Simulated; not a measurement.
# NaN₃: infrared lines

NaN₃ (space group C2/m, No. 12); a = 6.158 Å, b = 5.970 Å, c = 4.721 Å and β = 111.1°. The modes were computed with PBEsol by linear response (a plane-wave cutoff of 420 eV and 8 × 8 × 8 k-points), at the computed lattice constants. Each line is drawn with a width of 10 cm⁻¹, chosen for the plot; the lines are those of transverse modes, and the longitudinal ones of polar modes lie higher.

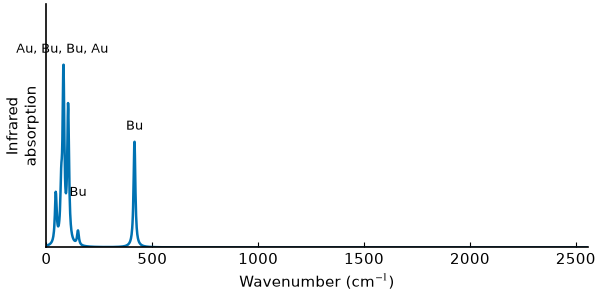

Of the 12 modes at the zone centre three are acoustic. The other 9 lie at nine frequencies. In the infrared spectrum the Bu mode at 80.6 cm⁻¹ is the strongest.

Whether NaN₃ takes this structure at room conditions isn't tested here. The run is spin-polarised and ferromagnetic; other magnetic orders weren't compared here.

Cost of the run (DFPT phonons, PBEsol, spin-polarised, NaN3, 4 atoms, k-mesh 8×8×8, cutoff 420 eV): 3.6 min of wall time on 2 threads of Intel Xeon 6975P-C (Granite Rapids), shared host.
